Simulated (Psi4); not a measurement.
# One shape, several levels: C3H3N (SMILES C=CC#N)

Wanted: a comparison of 3 runs (B3LYP/6-311+G**, M06-2X/6-311+G**, M06-L/6-311+G**) of C3H3N. 

Program for the calculation: Psi4 1.11.

**Experimental background.**

Vinyl cyanide (C₃H₃N), free molecule: rotational constants, level spacings and dipole moment

Q: What are the rotational constants of the ground vibrational state?
A: For the main isotopologue in the gas, rotational spectroscopy gives A = 49850.69655 ± 0.00043 MHz, B = 4971.212565 ± 0.000037 MHz and C = 4513.828516 ± 0.000039 MHz, quoted from earlier work [1]. These constants include zero-point motion, whose effect is far larger than the stated uncertainties. A calculated equilibrium geometry therefore needs a vibrational correction before the comparison means anything at this precision.

Q: How do the constants change when the molecule vibrates?
A: Coupled fits to laboratory spectra, largely broadband and taken at room temperature, show shifts in both directions [1]. In the ν₁₀ state all three constants fall, to A = 49550.03 ± 0.63, B = 4965.6692 ± 0.0098 and C = 4509.6228 ± 0.0013 MHz [1]. In the combination state ν₁₁ + ν₁₅ they rise, to 49890.72 ± 0.61, 4992.6723 ± 0.0070 and 4531.6029 ± 0.0013 MHz [1]. The largest changes are in A, which is 51864.336 ± 0.036 MHz in 2ν₁₅ but 47990.329 ± 0.047 MHz in 3ν₁₁ [1]. The ν₁₄ state lies between these two, at 50344.872 ± 0.021 MHz [1].

Q: Which vibrational energies are known from the same spectra?
A: Perturbations in the rotational spectrum fix the spacings between interacting levels very closely. The ν₁₁ + ν₁₅ level lies 2.391494 ± 0.000005 cm⁻¹ above ν₁₀, and 2ν₁₁ + ν₁₅ lies 6.44502 ± 0.00003 cm⁻¹ above ν₁₀ + ν₁₁ [1]. Above 2ν₁₅, ν₁₄ follows at 18.31812 ± 0.00002 cm⁻¹ and 3ν₁₁ at 23.16415 ± 0.00003 cm⁻¹ [1]. These are differences between anharmonic levels, not fundamental frequencies. Harmonic calculations can easily err by more than the smaller gaps, and may even reverse the order of the levels.

Q: What is the dipole moment?
A: The larger component, μₐ, is 3.815 ± 0.012 D from earlier laboratory work [2]. The smaller one, μ_b, is less settled: laboratory determinations quoted from 1985 and 2011 gave 0.894 ± 0.068 D and 0.687 ± 0.008 D [2]. Relative intensities of a-type and b-type lines from the cold interstellar cloud TMC-1 give 0.80 ± 0.03 D, with μₐ held at the laboratory value [2].

Q: Which value of μ_b suits a comparison best?
A: The astronomical study finds that the previously derived μ_b cannot reproduce its b-type intensities [2]. Its own result lies between the 1985 and 2011 values, and differs from the 2011 one by more than the combined uncertainties. Until the disagreement is resolved, a calculated μ_b is better set against the range of these three values than against the one with the smallest stated error.

Sources

[1] "Laboratory Characterization and Astrophysical Detection of Vibrationally Excited States of Vinyl Cyanide in Orion-KL" (2014, arXiv:1407.4363)
[2] "CN and CCH derivatives of ethylene and ethane: Confirmation of the detection of CH$_3$CH$_2$CCH in TMC-1" (2024, arXiv:2404.07585)

The runs below aren't set against these values.

## (1) Starting point

C3H3N: 7 atoms, total charge 0, spin state singlet. SMILES: `C=CC#N`. One bond was lengthened or shortened from a relaxed shape.

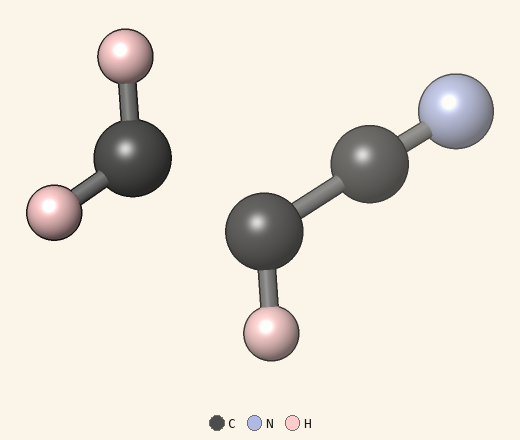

The structure, seen from a chosen angle (carbon dark grey, nitrogen light blue, hydrogen pink).

## (2) Energy and gradient at B3LYP/6-311+G(d,p) (run 1)

File c3h3n.inp:

```
memory 2200 mb

molecule system {
  0 1
  C     -0.814541     1.046829    -0.542533
  C      0.371580     0.105220     0.289410
  C      0.413320    -1.315880     0.218830
  N      0.465120    -2.465750     0.175380
  H     -1.578331     0.583969    -1.155273
  H     -0.814201     2.126689    -0.464483
  H      1.135950     0.570750     0.902750
  symmetry c1
}

set {
  basis 6-311+G**
  puream true
  e_convergence 1e-09
  d_convergence 1e-08
  scf_type pk
  dft_radial_points 99
  dft_spherical_points 590
}

energy_value, wavefunction = gradient('b3lyp', return_wfn=True)
oeprop(wavefunction, 'MULLIKEN_CHARGES', 'QUADRUPOLE', 'DIPOLE')
```

Run with:

```sh
$ psi4 c3h3n.inp c3h3n.out -n 1
```

c3h3n.out:

```text
[...]
  Running in c1 symmetry.
[...]
  Nuclear repulsion =   84.578612244909692
[...]
  Multiplicity = 1
[...]
  Nalpha       = 14
  Nbeta        = 14
[...]
    Number of basis functions: 106
[...]
   @RKS iter   1:  -170.52946592746585   -8.18379e-01   6.75401e-03 DIIS/ADIIS
[...]
   @RKS iter  13:  -170.79617833862312   -2.01794e-12   8.24500e-10 DIIS
[...]
  @RKS Final Energy:  -170.79617833862312
   => Energetics <=
    Nuclear Repulsion Energy =             84.5786122449096922
    One-Electron Energy =                -396.1346516186587223
    Two-Electron Energy =                 160.2117742777151648
    DFT Exchange-Correlation Energy =     -19.4519132425892209
    Empirical Dispersion Energy =           0.0000000000000000
    VV10 Nonlocal Energy =                  0.0000000000000000
    Total Energy =                       -170.7961783386231218
[...]
  -Total Gradient:
     Atom            X                  Y                   Z
    ------   -----------------  -----------------  -----------------
       1       -0.100658182334     0.080619488034    -0.070550936223
       2        0.099542141388    -0.066450832657     0.070719985400
       3        0.008652663909    -0.035007958289     0.004048203126
       4       -0.001324320203     0.018641189155     0.000336030055
       5       -0.004374178209     0.007877775157    -0.002751855076
       6       -0.007327568788     0.001526629955    -0.005446468976
       7        0.005490025925    -0.007206729445     0.003645451329
[...]
```

Run time: 19 s. Hardware: 1 thread of Intel Xeon 6975P-C (Granite Rapids), shared host; peak memory 0.96 GiB.

## (3) Energy and gradient at M06-2X/6-311+G(d,p) (run 2)

File input.in:

```
memory 2.2 GB

molecule {
  C     -0.814541     1.046829    -0.542533
  C      0.371580     0.105220     0.289410
  C      0.413320    -1.315880     0.218830
  N      0.465120    -2.465750     0.175380
  H     -1.578331     0.583969    -1.155273
  H     -0.814201     2.126689    -0.464483
  H      1.135950     0.570750     0.902750
  symmetry c1
}

set {
  basis                6-311+G**
  puream               true
  e_convergence        1e-09
  d_convergence        1e-08
  scf_type             pk
  dft_radial_points    99
  dft_spherical_points 590
}

e_tot, wfn = gradient("m06-2x", return_wfn=True)
oeprop(wfn, "LOWDIN_CHARGES", "MULLIKEN_CHARGES", "MAYER_INDICES", title="M06-2X")
print_variables()
```

Run with:

```sh
$ psi4 -i input.in -o input.out -n 1
```

input.out:

```text
[...]
  Running in c1 symmetry.
[...]
  Nuclear repulsion =   84.578612244909692
[...]
  Multiplicity = 1
[...]
  Nalpha       = 14
  Nbeta        = 14
[...]
    Number of basis functions: 106
[...]
   @RKS iter   1:  -170.55434344431080   -1.06029e+00   5.17618e-03 ADIIS/DIIS
[...]
   @RKS iter  13:  -170.70858990577506   -2.55795e-12   3.32543e-09 DIIS
[...]
  @RKS Final Energy:  -170.70858990577506
   => Energetics <=
    Nuclear Repulsion Energy =             84.5786122449096922
    One-Electron Energy =                -395.9521208984931491
    Two-Electron Energy =                 152.2280488891658479
    DFT Exchange-Correlation Energy =     -11.5631301413574263
    Empirical Dispersion Energy =           0.0000000000000000
    VV10 Nonlocal Energy =                  0.0000000000000000
    Total Energy =                       -170.7085899057750566
[...]
  -Total Gradient:
     Atom            X                  Y                   Z
    ------   -----------------  -----------------  -----------------
       1       -0.109063697324     0.088261140093    -0.076376811512
       2        0.107560273299    -0.081222683642     0.075738881931
       3        0.008536953707    -0.014608332325     0.005428435358
       4       -0.000617206264     0.004455350881    -0.000148430995
       5       -0.004421467287     0.008388993447    -0.002750969380
       6       -0.007657314759     0.001508979105    -0.005697764798
       7        0.005676026986    -0.006773391401     0.003817727631
[...]
```

It took 32 s on 1 thread of Intel Xeon 6975P-C (Granite Rapids), shared host; peak memory 0.96 GiB.

## (4) Energy and forces at M06-L/6-311+G(d,p) (run 3)

File input.inp:

```
memory 2200 mb

molecule molecule1 {
  0 1
  C     -0.814541     1.046829    -0.542533
  C      0.371580     0.105220     0.289410
  C      0.413320    -1.315880     0.218830
  N      0.465120    -2.465750     0.175380
  H     -1.578331     0.583969    -1.155273
  H     -0.814201     2.126689    -0.464483
  H      1.135950     0.570750     0.902750
  symmetry c1
}

set {
  puream               true
  e_convergence        1e-09
  d_convergence        1e-08
  scf_type             pk
  dft_radial_points    99
  dft_spherical_points 590
}

e, wfn = gradient("m06-l/6-311+G**", return_wfn=True)
oeprop(wfn, "WIBERG_LOWDIN_INDICES", "LOWDIN_CHARGES", "QUADRUPOLE", title="M06-L")
print_variables()
```

Run with:

```sh
$ psi4 input.inp input.out -n 1
```

input.out:

```text
[...]
  Running in c1 symmetry.
[...]
  Nuclear repulsion =   84.578612244909692
[...]
  Multiplicity = 1
[...]
  Nalpha       = 14
  Nbeta        = 14
[...]
    Number of basis functions: 106
[...]
   @RKS iter   1:  -170.47357766048330   -7.60006e-01   6.83879e-03 DIIS/ADIIS
[...]
   @RKS iter  14:  -170.76460411646622   -1.67688e-12   4.46879e-09 DIIS
[...]
  @RKS Final Energy:  -170.76460411646622
   => Energetics <=
    Nuclear Repulsion Energy =             84.5786122449096922
    One-Electron Energy =                -396.1674752529739294
    Two-Electron Energy =                 164.8457277440591326
    DFT Exchange-Correlation Energy =     -24.0214688524611297
    Empirical Dispersion Energy =           0.0000000000000000
    VV10 Nonlocal Energy =                  0.0000000000000000
    Total Energy =                       -170.7646041164662165
[...]
  -Total Gradient:
     Atom            X                  Y                   Z
    ------   -----------------  -----------------  -----------------
       1       -0.102625598678     0.082027969501    -0.071941986376
       2        0.101176449243    -0.060808544797     0.072365745559
       3        0.009661672520    -0.054917864197     0.003381045965
       4       -0.002095403265     0.032617898187     0.000756813723
       5       -0.003540876364     0.008151886196    -0.002099994333
       6       -0.007082385322     0.000542209051    -0.005331301864
       7        0.004521837677    -0.007613438135     0.002881655986
[...]
```

Run time: 35 s. Hardware: 1 thread of Intel Xeon 6975P-C (Granite Rapids), shared host; peak memory 0.96 GiB.

## (5) All runs side by side

| run | level | energy (Eh) | dipole moment (D) | HOMO energy (eV) | LUMO energy (eV) | wall time |
| --- | --- | --- | --- | --- | --- | --- |
| 1 | B3LYP/6-311+G** | -170.796178 | 4.13 | -7.29 | -3.44 | 19 s |
| 2 | M06-2X/6-311+G** | -170.708590 | 4.19 | -8.50 | -2.40 | 32 s |
| 3 | M06-L/6-311+G** | -170.764604 | 4.02 | -6.64 | -3.94 | 35 s |

## (6) Summary of results

```
                       quantity          value
            run 3: total energy  -170.76460 Eh
           run 3: dipole moment         4.02 D
             run 3: HOMO energy       -6.64 eV
             run 3: LUMO energy       -3.94 eV
           run 3: HOMO–LUMO gap        2.69 eV
run 3: largest force on an atom     7.702 eV/Å
```

**Reading.** The dipole moment (its size) runs from 4.02 D (M06-L/6-311+G**) to 4.19 D (M06-2X/6-311+G**). The HOMO–LUMO gap runs from 2.69 eV (M06-L/6-311+G**) to 6.10 eV (M06-2X/6-311+G**). Totals of different functionals can't be ranked against each other. All runs together took 86 s, the longest 35 s.
